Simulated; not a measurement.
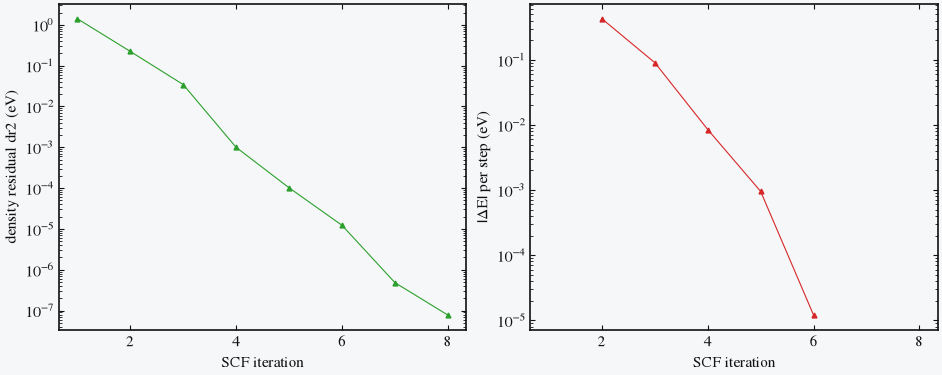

The plot shows the SCF iterations of a calculation: density residual dr2, step-to-step change of the Harris–Foulkes energy. Energy differences below 3 × 10⁻⁶ eV aren't drawn. The starting density is a sum of atomic densities corrected by a trained network.

LaAl2Ge2 (5 atoms in the cell, total charge +0.5), run with an electronic-structure code.

```
crystal:
  lattice:
    - [4.276895607806, 0.0, 0.0]
    - [-2.138447803903, 3.703900245694, 0.0]
    - [0.0, 0.0, 7.085881731]
  atoms:
    - { symbol: La, position: [0.0, 0.0, 0.0] }
    - { symbol: Al, position: [0.3333333333333, 0.6666666666667, 0.6351558873] }
    - { symbol: Al, position: [0.6666666666667, 0.3333333333333, 0.3648441127] }
    - { symbol: Ge, position: [0.3333333333333, 0.6666666666667, 0.272740261] }
    - { symbol: Ge, position: [0.6666666666667, 0.3333333333333, 0.727259739] }
basis:
  ecutwfc: 500
  ecutrho_ratio: 4
kpoints:
  mp_grid: { grid: [8, 8, 4] }
hamiltonian:
  xc: r2scan
scf:
  occupations: { method: gaussian, width: 0.05 }
  max_iter: 50
output:
  forces: true
  stress: true
total_charge: 0.5
```

Launched with:
```bash
dft run input.yaml --threads 4 --pin off --max-ram 8192MiB --backend cpu --events-out ev --progress --plain --runs-dir out
```

Q: Did the calculation converge?

A: Converged, in 8 iterations. The residual falls at every step.

Q: Is anything amiss with this input?

A: The input holds a fault (a charge that the system can't hold). The SCF closed all the same, which doesn't make the results meaningful for the real system.

The run behind this (5 atoms in its input) took 5.5 s (wall time) on 4 threads of Arm Neoverse V1, with a peak memory of 0.72 GiB. The host was shared, so the time is rough. The program was a development build.
